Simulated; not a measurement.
# CdF₂: reflectivity and absorption

CdF₂ in the cubic space group Fm3̄m; a = 5.388 Å. The run used PBEsol and spin–orbit coupling, from independent transitions between the bands, on a mesh of 12 × 12 × 12 k-points with the bands interpolated in between, with Gaussian lines of 0.17 eV full width. The curves follow from the dielectric function.

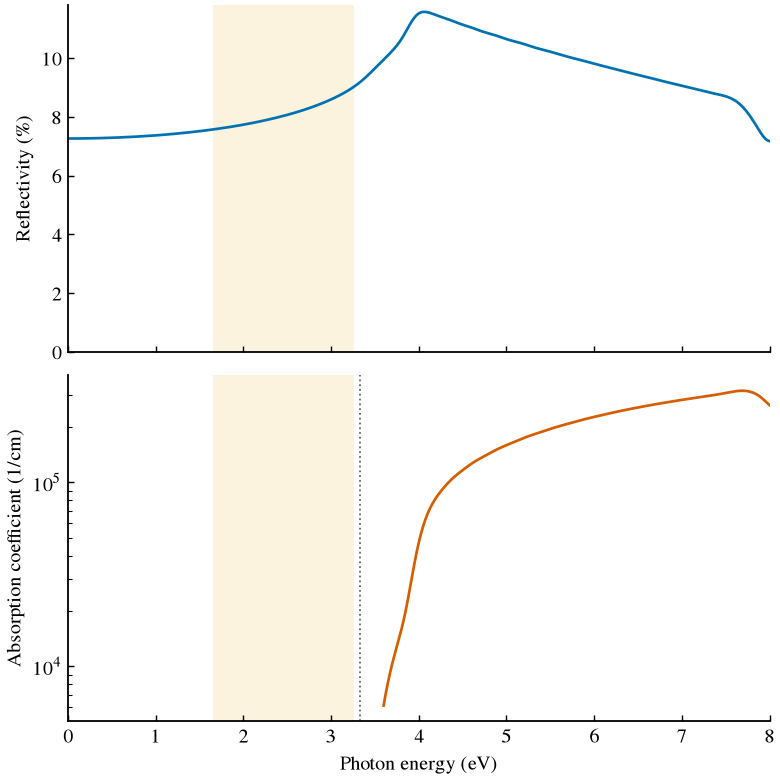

At normal incidence a surface in air reflects 7.7 % of light of 2.0 eV. In the range shown reflectivity peaks at 4.1 eV with 12 %. The dotted line marks the smallest vertical gap, 3.34 eV. The absorption curve is drawn from 3.6 eV on, since nearer the gap the width of the lines shapes it. At 4.5 eV the coefficient is 120000 per cm, so the intensity falls to 1/e within 85.8 nm. Visible light is shaded.

Excitons are missing, so measured absorption is stronger near its onset. Local fields are left out too. The smallest gap of all, 2.93 eV, is indirect; the weak absorption that sets in there needs phonons and is missing here. PBEsol as a rule gives too small gaps, so direct absorption probably starts at a higher energy in the real crystal.

Values given without a source come from calculations.

Measured cost: 96 s on 4 threads of Arm Neoverse N1, shared host (SCF, optical response and bands, PBEsol, spin-orbit, CdF2, 3 atoms, k-mesh 7×7×7, cutoff 420 eV, dense mesh 12×12×12).
